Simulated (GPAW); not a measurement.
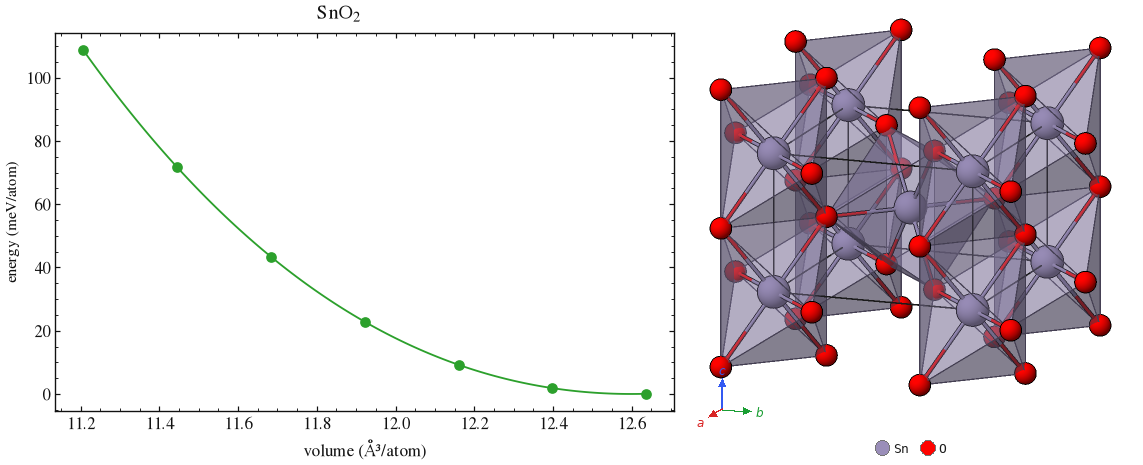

The figure shows the energy against volume for SnO₂, space group P4_2/mnm (No. 136). The conventional cell is drawn beside the plot.

Starting cell:
```yaml
crystal:
  lattice:
    - [4.73800, 0.00000, 0.00000]
    - [0.00000, 4.73800, 0.00000]
    - [0.00000, 0.00000, 3.18650]
  atoms:
    - { symbol: Sn, position: [0.50000, 0.50000, 0.50000] }
    - { symbol: Sn, position: [0.00000, 0.00000, 0.00000] }
    - { symbol: O, position: [0.80710, 0.19290, 0.50000] }
    - { symbol: O, position: [0.69290, 0.69290, 0.00000] }
    - { symbol: O, position: [0.19290, 0.80710, 0.50000] }
    - { symbol: O, position: [0.30710, 0.30710, 0.00000] }
```

Method: PAW DFT in plane waves, on a grid or in atomic orbitals, no spin polarisation; energies at scaled volumes of the given cell, shape and fractions fixed, counted from the fit's minimum, third-order Birch-Murnaghan fit (GPAW 26.7.0). Level: BEEF-vdW.

```json
{"setting": "k mesh", "value": "4×4×5"}
{"setting": "occupations", "value": "Fermi–Dirac"}
{"setting": "smearing width", "value": "0.05 eV"}
{"setting": "potentials", "value": "GPAW PAW data sets (gpaw data 1.2.1)"}
{"setting": "wave cutoff", "value": "800 eV"}
{"setting": "program settings", "value": "basis pw"}
```

Q: What equilibrium volume and bulk modulus follow from the curve?

A: A third-order Birch–Murnaghan fit gives V0 = 12.60 Å³/atom, B0 = 181 GPa and B′ = 4.7.

Keep in mind: coarse k mesh; the fit and the printed pressures don't fully agree, or the minimum lies near the end of the range; shape and atomic fractions are frozen while scaling, which makes layered, chain and framework solids too stiff.

Time and hardware: the BEEF-vdW equation of state behind this (6 atoms in its input) took 7.4 min (wall time) on one thread of Arm Neoverse V1. The host was shared with other jobs.
